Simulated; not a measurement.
**Run report: CH3SSi (charge +1), single-point calculation**

CH3SSi, charge +1, computed with RKS wB97M-V/def2-TZVPP.

The geometry comes from this level: PBE0-D4/def2-TZVP.

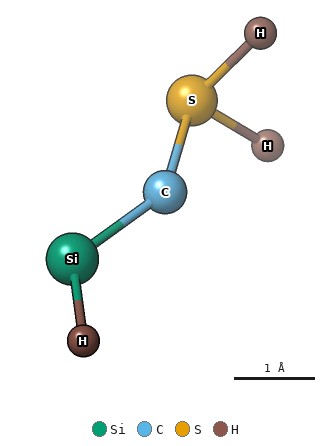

Fig. 1: The structure (ball-and-stick view, seen at a tilt). Bond lengths as drawn: C–S 1.66 Å, C–Si 1.64 Å, H–S 1.36 Å and H–Si 1.48 Å.

Input file
```yaml
crystal:
  periodic: [false, false, false]
  atoms:
    - {symbol: Si, position_ang: [1.104885, -0.646629, 1.407742]}
    - {symbol: C, position_ang: [0.218578, -0.113127, 0.137250]}
    - {symbol: S, position_ang: [-1.208346, 0.583560, -0.357064]}
    - {symbol: H, position_ang: [-1.641351, -0.214518, -1.370730]}
    - {symbol: H, position_ang: [-0.822502, 1.596181, -1.180286]}
    - {symbol: H, position_ang: [2.451761, -1.257112, 1.412996]}
basis:
  gaussian: {orbitals: def2-TZVPP}
total_charge: 1
hamiltonian: {xc: {name: wB97M-V}}
```

Launch command:
```bash
dft run in.yaml --threads 2 --pin off --events-out ev --progress --plain --max-ram 4352MiB
```

Log
```
Functional definition: wB97M-V
  name "wB97M-V"
  cite "Mardirossian & Head-Gordon, J. Chem. Phys. 144, 214110 (2016) doi:10.1063/1.4952647"
  cite "Becke, J. Chem. Phys. 107, 8554 (1997) doi:10.1063/1.475007"
  cite "Vydrov & Van Voorhis, J. Chem. Phys. 133, 244103 (2010) doi:10.1063/1.3521275"
  # Of w^i u^j: cxij and so on, Table III.
  parameter omega = 0.3/bohr
  parameter cx = 0.15
  parameter cx01 = 1.007
  parameter cx10 = 0.259
  parameter css00 = 0.443
  parameter css04 = -1.437
  parameter css10 = -4.535
  parameter css20 = -3.390
  parameter css43 = 4.278
  parameter cos00 = 1.000
  parameter cos10 = 1.358
  parameter cos20 = 2.924
  parameter cos21 = -8.812
  parameter cos60 = -1.390
  parameter cos61 = 9.142
  parameter b = 6.0
  parameter c = 0.01
  gx(w, u) = 1 - cx + cx01*u + cx10*w
  gss(w, u) = css00 + css04*u^4 + css10*w + css20*w^2 + css43*w^4*u^3
  gos(w, u) = cos00 + cos10*w + (cos20 + cos21*u)*w^2 + (cos60 + cos61*u)*w^6
  exchange = spin_sum(e_x_unif_sr(omega)*gx(b97_w, b97_u_x)) + cx*exact_x_sr(omega) + exact_x_lr(omega)
  correlation = spin_sum(e_c_pw_mod_same_spin*gss(b97_w, b97_u_same))
      + integral(e_c_pw_mod_opposite_spin*gos(b97_w_opposite, b97_u_opposite)) + vv10(b, c)
939 factors; their error is unknown
199 factors; integrals over basis functions are off by at most 1.3e-5 eV
mean field evaluation 1: about -19773.2202 eV, gradient 7.2e1 eV
mean field evaluation 2: about -19749.4098 eV, gradient 1.0e2 eV
mean field evaluation 4: about -19786.0029 eV, gradient 4.1e0 eV
mean field evaluation 8: about -19786.0721 eV, gradient 1.0e-1 eV
mean field evaluation 16: about -19786.0825 eV, gradient 2.4e-4 eV
mean field -19786.08252047 eV, -727.1251211388 hartree, gradient 6.6e-5 eV, S^2 0.000000; 0 other end points of the search recorded, 0 dependent functions left out
reference -19786.08256487 eV, -727.1251227704 hartree; 19, 19 occupied and 138, 138 virtual orbitals, 939 factors
Total energy: -19786.08256487 eV, -727.1251227704 hartree
```

Key numbers

| quantity | value |
| --- | --- |
| outcome | converged |
| total energy | −19786.0826 eV |
| SCF solution under orbital rotations | stable |
| hardware | 2 threads of Arm Neoverse V2, 23 GiB of memory available, shared host |
| wall time | 4.8 s (CPU time 9.4 s) |
| peak memory | 0.37 GiB |
